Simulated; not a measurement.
Run report: HfO2, geometry relaxation (part 1 of 3)

HfO2 (slab, 21 atoms in the cell), computed with DFT PBE, scalar-relativistic, plane waves, PAW, no spin polarisation.

The structure derives from an entry of the Crystallography Open Database. The input holds or restrains some coordinates. Forces given for the steps count only the free coordinates. It belongs to a series of runs on one base structure; here: clean surface, atoms relaxed.

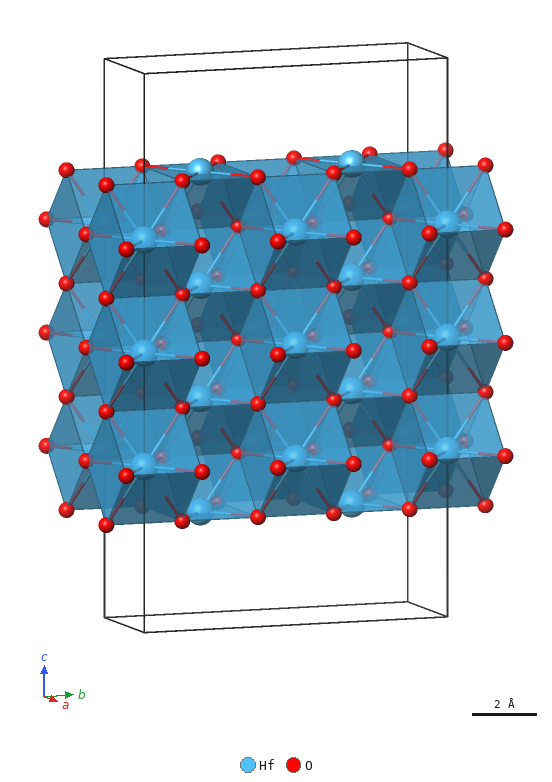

*The input geometry (polyhedral view of the 1 × 2 repeat of the cell, with the vacuum cut short, seen slightly off an axis; polyhedra are completed across the faces of the cell). An atom can appear more than once, as a periodic image.*

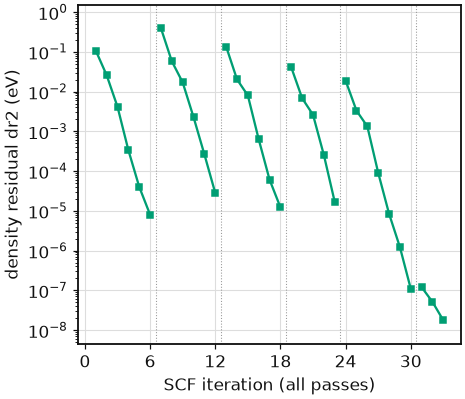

*Convergence of the self-consistent field: density residual dr2 against the SCF iteration. The dotted lines part the SCF passes of the relaxation: geometry steps, rejected trials and re-solves on a re-selected basis.*

The 6 passes take 3 to 7 iterations each, 33 in all.

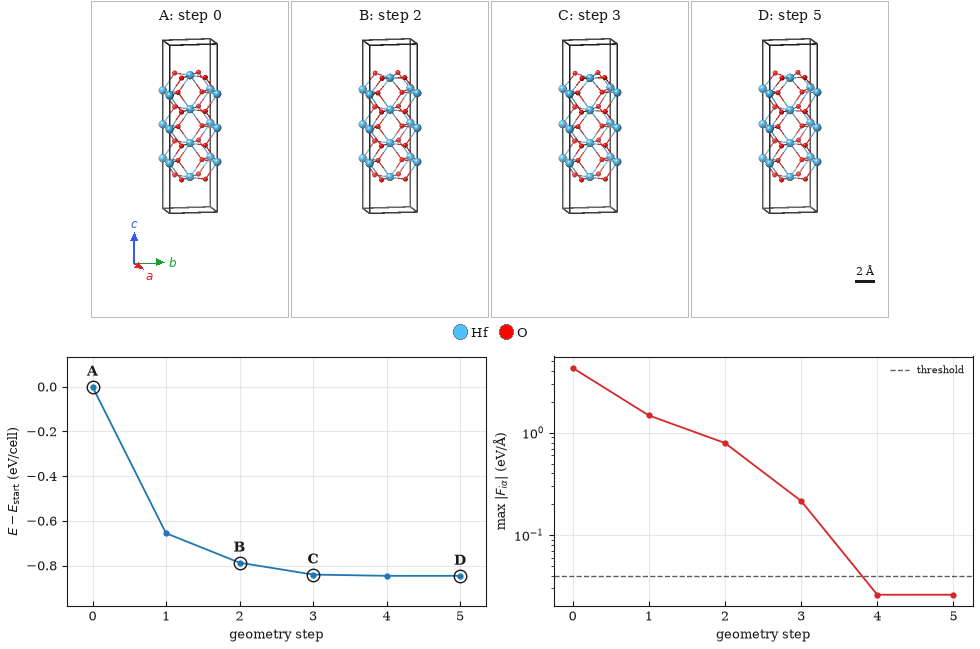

*Frames of the restrained relaxation (ball-and-stick view of the cell of the calculation, with the vacuum cut short (origin shifted), seen slightly off an axis) above the curves, on which the letters mark them (the first geometry is step 0 here and step 1 in the log).*

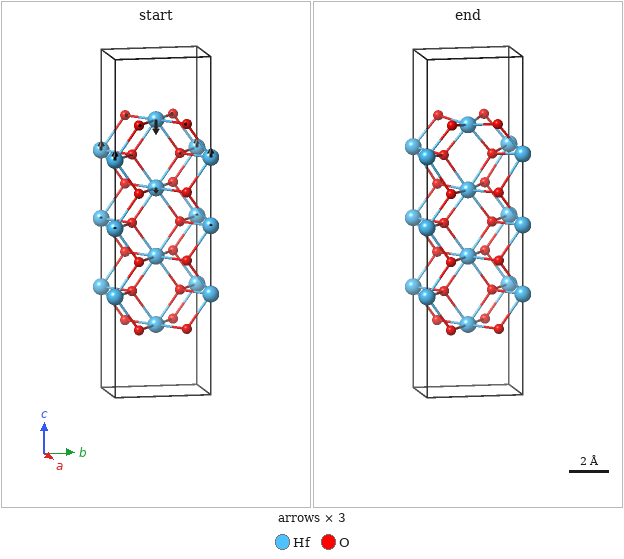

*Before (left) and after (right) the restrained relaxation, at one scale (ball-and-stick view of the cell of the calculation, with the vacuum cut short (origin shifted), seen slightly off an axis). The black arrows give the displacements, magnified 3 times.*

The energy falls by 0.846 eV per cell of the calculation in 5 geometry steps. Largest force component: 4.3 eV/Å at the start, 0.026 eV/Å at the end. The atom that moves furthest is Hf19 (0.28 Å). By element the largest moves are Hf 0.28 Å, O 0.06 Å. The lattice vectors keep their values. Among the contacts that change: O17–Hf19 2.215 → 2.025 Å, O14–Hf16 2.215 → 2.383 Å, Hf16–O20 2.215 → 2.099 Å, Hf13–O17 2.215 → 2.293 Å. Among the angles that change: O20–Hf19–O21 180.0° → 165.8°, O17–Hf19–O18 70.5° → 79.6°, O17–Hf19–O20 109.5° → 116.8°. (Atoms are counted from 1 in the order of the input.)

The input and output of the run follow.

## Input file
```yaml
crystal:
  lattice:
    - [3.61685119, 0.0, 0.0]
    - [0.0, 5.115, 0.0]
    - [0.0, 0.0, 30.8505535572]
  atoms:
    - { symbol: Hf, position: [0.5, 0.5, 0.3241432923] }
    - { symbol: O, position: [0.0, 0.75, 0.3241432923] }
    - { symbol: O, position: [0.0, 0.25, 0.3241432923] }
    - { symbol: Hf, position: [0.0, 0.0, 0.382762198] }
    - { symbol: O, position: [0.5, 0.25, 0.382762198] }
    - { symbol: O, position: [0.5, 0.75, 0.382762198] }
    - { symbol: Hf, position: [0.5, 0.5, 0.4413810943] }
    - { symbol: O, position: [0.0, 0.75, 0.4413810943] }
    - { symbol: O, position: [0.0, 0.25, 0.4413810943] }
    - { symbol: Hf, position: [0.0, 0.0, 0.5] }
    - { symbol: O, position: [0.5, 0.25, 0.5] }
    - { symbol: O, position: [0.5, 0.75, 0.5] }
    - { symbol: Hf, position: [0.5, 0.5, 0.5586189057] }
    - { symbol: O, position: [0.0, 0.75, 0.5586189057] }
    - { symbol: O, position: [0.0, 0.25, 0.5586189057] }
    - { symbol: Hf, position: [0.0, 0.0, 0.617237802] }
    - { symbol: O, position: [0.5, 0.25, 0.617237802] }
    - { symbol: O, position: [0.5, 0.75, 0.617237802] }
    - { symbol: Hf, position: [0.5, 0.5, 0.6758567077] }
    - { symbol: O, position: [0.0, 0.75, 0.6758567077] }
    - { symbol: O, position: [0.0, 0.25, 0.6758567077] }
basis:
  ecutwfc: 420.0
  fft_grid_basis: typed
kpoints:
  mp_grid: { grid: [7, 5, 1] }
hamiltonian:
  xc: pbe
  pseudopotentials: { kind: paw }
scf:
  occupations: { method: gaussian, width: 0.05 }
output:
  forces: true
  eigenvalues: true
efield:
  axis: 3
  dipole_correction: true
  ramp_width: 0.04
relax:
  adjacent_minimum: "off"
  f_tol: 0.04
  max_steps: 40
  constraints: [{ sites: [0, 1, 2, 3, 4, 5, 6, 7, 8] }]
```

Run as:
```bash
dft run input.yaml --threads 2 --pin off --max-ram 4423MiB --backend cpu --events-out ev --progress --plain --runs-dir out
```

## Output
```
Engine: dft, x86_64-unknown-linux-gnu
Pseudopotentials: kind: paw
Pseudopotential: Hf, paw, valence charge 26, recommended cutoff 420 eV (normal), Hf.paw
Pseudopotential: O, paw, valence charge 6, recommended cutoff 420 eV (normal), O.paw
Functional definition: PBE
  parameter kappa = 0.804
  parameter beta = 0.06672455060314922
  exchange = pbe_x(kappa = kappa, mu = beta*pi^2/3)
  correlation = pbe_c(beta = beta)
Crystal: 21 atoms, lattice volume = 570.741 Å³
Basis set: ecut = 420 eV, 11163 PW (Γ), exchange–correlation on 50×72×432 points (8 copies of the dense FFT grid, shifted against one another)
Bands: 160, of which v1, the nominal top of the filled ones, is band 133 counted from 1 (132 counted from 0)
Symmetry: 4 space group operations
k-points: 12 of 35
Non-local potential: Hf, projectors of the file, l = 0: 3, l = 1: 2, l = 2: 2, l = 3: 3
Non-local potential: O, projectors of the file, l = 0: 2, l = 1: 2, l = 2: 1
PAW form: soft (Blöchl's): semilocal exchange-correlation on the pseudo side does not see the compensation charge
PAW one-centre angular grid: Hf, 590 points (default); XC on 64 Gauss nodes
PAW one-centre angular grid: O, 110 points (default); XC on 64 Gauss nodes
Initial density: superposition of atomic densities (neutral atoms: chi_scale 0, normalization atom), corrected by the library's trained network
Initial wavefunctions: pseudopotential atomic-orbital guess
Functional: x = pbe(κ = 0.804, μ = 0.2195149727645171), c = pbe(β = 0.06672455060314922)
SCF iter   1: F=—  HF=-118025.146737 eV  |F-HF|=—  |Δ(HF+E_count)|=         —  Δρ=3.88e-3  dr2=1.07e-1  ethr=1.77e-3  p=0.000 e·Å  D=5.08e-13 V/Å  ΔV_dip=-0.00 eV  dr2_dipole=6.39e-11  V_vac-E_F(+/−)=3.21/3.21 eV  ⟨swp⟩=5.8  Hψ=6964  notcnv=0  defer=73
efield: sawtooth ramp at fractional position 0.9800 (placed from the atoms, in the widest stretch of the axis that holds none; the zero of the levels goes with the place), width 0.0400; the density the first Hamiltonian is built on has a dipole p = 0.000 e·Å; the dipole correction subtracts the counter field D = 5.08e-13 V/Å, which shifts the + side's vacuum level by -0.00 eV against the − side's; the planar-averaged density in the ramp window peaks in size at 7.0e-6 e/Å³
preconditioner: auto → Resta (q_TF=auto, 2.402 Å⁻¹)  ε∞=3.0  [insulator: Δε(μ)=1.827 eV  Ē_g=17.245 eV  σ=0.050 eV  W_gap=1.00  n_scr=142 (ndim 8)  ℏωp=24.7 eV  f_vac=0.565  D(μ)=0.00/eV (n_scr^D=0)  ε∞_Penn≈3.0  vacuum switching on, ρ_ref=2.2e-2 e/Å³]
SCF iter   2: F=—  HF=-118025.152008 eV  |F-HF|=—  |Δ(HF+E_count)|=   5.27e-3  Δρ=2.56e-3  dr2=2.58e-2  ethr=4.02e-5  p=-0.000 e·Å  D=-2.63e-6 V/Å  ΔV_dip=0.00 eV  dr2_dipole=5.21e-12  V_vac-E_F(+/−)=2.92/2.92 eV  ⟨swp⟩=2.0  Hψ=3801  notcnv=0  defer=235
SCF iter   3: F=—  HF=-118025.148377 eV  |F-HF|=—  |Δ(HF+E_count)|=   3.63e-3  Δρ=8.16e-4  dr2=4.13e-3  ethr=9.71e-6  p=-0.000 e·Å  D=-1.78e-6 V/Å  ΔV_dip=0.00 eV  dr2_dipole=5.55e-11  V_vac-E_F(+/−)=2.90/2.90 eV  ⟨swp⟩=2.0  Hψ=2838  notcnv=0  defer=235
SCF iter   4: F=—  HF=-118025.149925 eV  |F-HF|=—  |Δ(HF+E_count)|=   1.55e-3  Δρ=2.46e-4  dr2=3.35e-4  ethr=1.55e-6  p=0.000 e·Å  D=1.90e-6 V/Å  ΔV_dip=-0.00 eV  dr2_dipole=9.20e-11  V_vac-E_F(+/−)=2.77/2.77 eV  ⟨swp⟩=2.1  Hψ=2812  notcnv=0  defer=235
iter 5 did not close the SCF: its close was put off for the readings that it lacked (scf_convergence_deferred on its scf_iter line)
SCF iter   5: F=-118025.149982 eV  HF=-118025.149958 eV  |F-HF|=2.38e-5  |Δ(HF+E_count)|=   3.32e-5  Δρ=9.30e-5  dr2=4.00e-5  ethr=1.26e-7  p=0.000 e·Å  D=7.94e-7 V/Å  ΔV_dip=-0.00 eV  dr2_dipole=7.02e-12  V_vac-E_F(+/−)=2.74/2.74 eV  ⟨swp⟩=2.0  Hψ=3413  notcnv=0  defer=237
SCF iter   6: F=-118025.149991 eV  HF=-118025.149987 eV  |F-HF|=4.49e-6  |Δ(HF+E_count)|=   2.83e-5  Δρ=3.92e-5  dr2=7.97e-6  ethr=1.50e-8  p=0.000 e·Å  D=1.19e-8 V/Å  ΔV_dip=-0.00 eV  dr2_dipole=3.28e-13  V_vac-E_F(+/−)=2.74/2.74 eV  ⟨swp⟩=13.8  Hψ=10876  notcnv=0
SCF 1 converged in 6 iterations: F = -118025.149991 eV  dr2 = 7.97e-6
  greatest PAW one-centre occupation: 0.999 electrons in one spin orbital (limit 2), on the Hf atom at site 9 (counted from 0), in its partial waves of l = 3
relax step   1: F+E_penalty+E_count = -118025.14999108 eV  Δ(F+E_penalty+E_count) = +0.000e0 eV  max|allowed force component| = 4.316e0 eV/Å  Δτ_max = 0.0000 Å  (6 SCF iters, dr2 threshold 4.00e-5 eV, accepted)
Initial density: handed on by an earlier stage of this run
Initial wavefunctions: those handed on with the density
iter 1 solved again at ethr=1.47e-4 eV; its pass at ethr=3.10e-3 eV (dr2=3.92e-1 eV) is discarded
SCF iter   1: F=—  HF=-118025.882095 eV  |F-HF|=—  |Δ(HF+E_count)|=         —  Δρ=6.31e-3  dr2=3.91e-1  ethr=1.47e-4  p=0.000 e·Å  D=1.22e-7 V/Å  ΔV_dip=-0.00 eV  dr2_dipole=2.30e-2  V_vac-E_F(+/−)=2.73/2.73 eV  ⟨swp⟩=1.9  Hψ=6665  notcnv=0  defer=218
efield: sawtooth ramp at fractional position 0.9800 (handed on by an earlier solve), width 0.0400; the density the first Hamiltonian is built on has a dipole p = 0.000 e·Å; the dipole correction subtracts the counter field D = 1.22e-7 V/Å, which shifts the + side's vacuum level by -0.00 eV against the − side's; the planar-averaged density in the ramp window peaks in size at 5.3e-6 e/Å³
preconditioner: auto → Resta (q_TF=auto, 2.402 Å⁻¹)  ε∞=3.0  [insulator: Δε(μ)=1.660 eV  Ē_g=17.342 eV  σ=0.050 eV  W_gap=1.00  n_scr=142 (ndim 8)  ℏωp=24.7 eV  f_vac=0.569  D(μ)=0.00/eV (n_scr^D=0)  ε∞_Penn≈3.0  vacuum switching on, ρ_ref=2.2e-2 e/Å³]
SCF iter   2: F=—  HF=-118025.809621 eV  |F-HF|=—  |Δ(HF+E_count)|=   7.25e-2  Δρ=3.53e-3  dr2=5.78e-2  ethr=1.47e-4  p=-0.084 e·Å  D=-2.66e-2 V/Å  ΔV_dip=0.82 eV  dr2_dipole=1.52e-4  V_vac-E_F(+/−)=3.43/2.60 eV  ⟨swp⟩=3.5  Hψ=3990  notcnv=0  defer=223
SCF iter   3: F=—  HF=-118025.807894 eV  |F-HF|=—  |Δ(HF+E_count)|=   1.73e-3  Δρ=1.73e-3  dr2=1.70e-2  ethr=2.17e-5  p=-0.101 e·Å  D=-3.19e-2 V/Å  ΔV_dip=0.98 eV  dr2_dipole=8.16e-4  V_vac-E_F(+/−)=3.69/2.70 eV  ⟨swp⟩=3.0  Hψ=3543  notcnv=0  defer=225
SCF iter   4: F=—  HF=-118025.805231 eV  |F-HF|=—  |Δ(HF+E_count)|=   2.66e-3  Δρ=6.31e-4  dr2=2.27e-3  ethr=6.38e-6  p=-0.118 e·Å  D=-3.76e-2 V/Å  ΔV_dip=1.16 eV  dr2_dipole=1.04e-7  V_vac-E_F(+/−)=3.81/2.65 eV  ⟨swp⟩=2.1  Hψ=3383  notcnv=0  defer=224
SCF iter   5: F=—  HF=-118025.805205 eV  |F-HF|=—  |Δ(HF+E_count)|=   2.60e-5  Δρ=2.24e-4  dr2=2.62e-4  ethr=8.52e-7  p=-0.124 e·Å  D=-3.92e-2 V/Å  ΔV_dip=1.21 eV  dr2_dipole=9.24e-7  V_vac-E_F(+/−)=3.87/2.66 eV  ⟨swp⟩=2.8  Hψ=3542  notcnv=0  defer=225
SCF iter   6: F=-118025.805196 eV  HF=-118025.805200 eV  |F-HF|=4.66e-6  |Δ(HF+E_count)|=   4.35e-6  Δρ=7.84e-5  dr2=2.80e-5  ethr=3.76e-8  p=-0.125 e·Å  D=-3.96e-2 V/Å  ΔV_dip=1.22 eV  dr2_dipole=1.13e-7  V_vac-E_F(+/−)=3.88/2.66 eV  ⟨swp⟩=15.3  Hψ=11729  notcnv=0
SCF 2 converged in 6 iterations: F = -118025.805196 eV  dr2 = 2.80e-5
  greatest PAW one-centre occupation: 0.999 electrons in one spin orbital (limit 2), on the Hf atom at site 12 (counted from 0), in its partial waves of l = 3
relax step   2: F+E_penalty+E_count = -118025.80519559 eV  Δ(F+E_penalty+E_count) = -6.552e-1 eV  max|allowed force component| = 1.479e0 eV/Å  Δτ_max = 0.1948 Å  (6 SCF iters, dr2 threshold 1.00e-4 eV, accepted)
SCF iter   1: F=—  HF=-118025.969282 eV  |F-HF|=—  |Δ(HF+E_count)|=         —  Δρ=4.27e-3  dr2=1.36e-1  ethr=6.61e-4  p=-0.125 e·Å  D=-3.96e-2 V/Å  ΔV_dip=1.22 eV  dr2_dipole=5.75e-3  V_vac-E_F(+/−)=3.95/2.73 eV  ⟨swp⟩=4.5  Hψ=4091  notcnv=0  defer=224
efield: sawtooth ramp at fractional position 0.9800 (handed on by an earlier solve), width 0.0400; the density the first Hamiltonian is built on has a dipole p = -0.125 e·Å; the dipole correction subtracts the counter field D = -3.96e-2 V/Å, which shifts the + side's vacuum level by +1.22 eV against the − side's; the planar-averaged density in the ramp window peaks in size at 7.2e-6 e/Å³
preconditioner: auto → Resta (q_TF=auto, 2.402 Å⁻¹)  ε∞=3.0  [insulator: Δε(μ)=1.659 eV  Ē_g=17.447 eV  σ=0.050 eV  W_gap=1.00  n_scr=142 (ndim 8)  ℏωp=24.7 eV  f_vac=0.571  D(μ)=0.00/eV (n_scr^D=0)  ε∞_Penn≈3.0  vacuum switching on, ρ_ref=2.2e-2 e/Å³]
SCF iter   2: F=—  HF=-118025.941519 eV  |F-HF|=—  |Δ(HF+E_count)|=   2.78e-2  Δρ=2.08e-3  dr2=2.03e-2  ethr=5.10e-5  p=-0.093 e·Å  D=-2.94e-2 V/Å  ΔV_dip=0.91 eV  dr2_dipole=7.11e-11  V_vac-E_F(+/−)=3.64/2.73 eV  ⟨swp⟩=3.2  Hψ=2870  notcnv=0  defer=235
SCF iter   3: F=—  HF=-118025.938057 eV  |F-HF|=—  |Δ(HF+E_count)|=   3.46e-3  Δρ=1.20e-3  dr2=7.97e-3  ethr=7.63e-6  p=-0.099 e·Å  D=-3.14e-2 V/Å  ΔV_dip=0.97 eV  dr2_dipole=1.20e-4  V_vac-E_F(+/−)=3.70/2.73 eV  ⟨swp⟩=2.4  Hψ=3301  notcnv=0  defer=235
SCF iter   4: F=—  HF=-118025.936895 eV  |F-HF|=—  |Δ(HF+E_count)|=   1.16e-3  Δρ=3.68e-4  dr2=6.27e-4  ethr=3.00e-6  p=-0.097 e·Å  D=-3.06e-2 V/Å  ΔV_dip=0.94 eV  dr2_dipole=1.57e-5  V_vac-E_F(+/−)=3.68/2.73 eV  ⟨swp⟩=2.0  Hψ=3162  notcnv=0  defer=235
SCF iter   5: F=—  HF=-118025.936905 eV  |F-HF|=—  |Δ(HF+E_count)|=   1.02e-5  Δρ=1.24e-4  dr2=6.06e-5  ethr=3.76e-8  p=-0.099 e·Å  D=-3.14e-2 V/Å  ΔV_dip=0.97 eV  dr2_dipole=5.19e-8  V_vac-E_F(+/−)=3.70/2.73 eV  ⟨swp⟩=13.2  Hψ=11786  notcnv=0
SCF iter   6: F=-118025.936913 eV  HF=-118025.936920 eV  |F-HF|=7.46e-6  |Δ(HF+E_count)|=   1.52e-5  Δρ=5.00e-5  dr2=1.22e-5  ethr=2.28e-8  p=-0.100 e·Å  D=-3.16e-2 V/Å  ΔV_dip=0.98 eV  dr2_dipole=2.41e-7  V_vac-E_F(+/−)=3.71/2.73 eV  ⟨swp⟩=7.9  Hψ=7775  notcnv=0
SCF 3 converged in 6 iterations: F = -118025.936913 eV  dr2 = 1.22e-5
relax step   3: F+E_penalty+E_count = -118025.93691295 eV  Δ(F+E_penalty+E_count) = -1.317e-1 eV  max|allowed force component| = 7.944e-1 eV/Å  Δτ_max = 0.0901 Å  (6 SCF iters, dr2 threshold 1.00e-4 eV, accepted)
```

The PBE relaxation behind this (21 atoms in its input) took 6 min (wall time) on 2 threads of Intel Xeon Platinum 8259CL (Skylake/Cascade Lake), with a peak memory of 1.8 GiB. The host was shared, so the time is rough. The program was a development build.
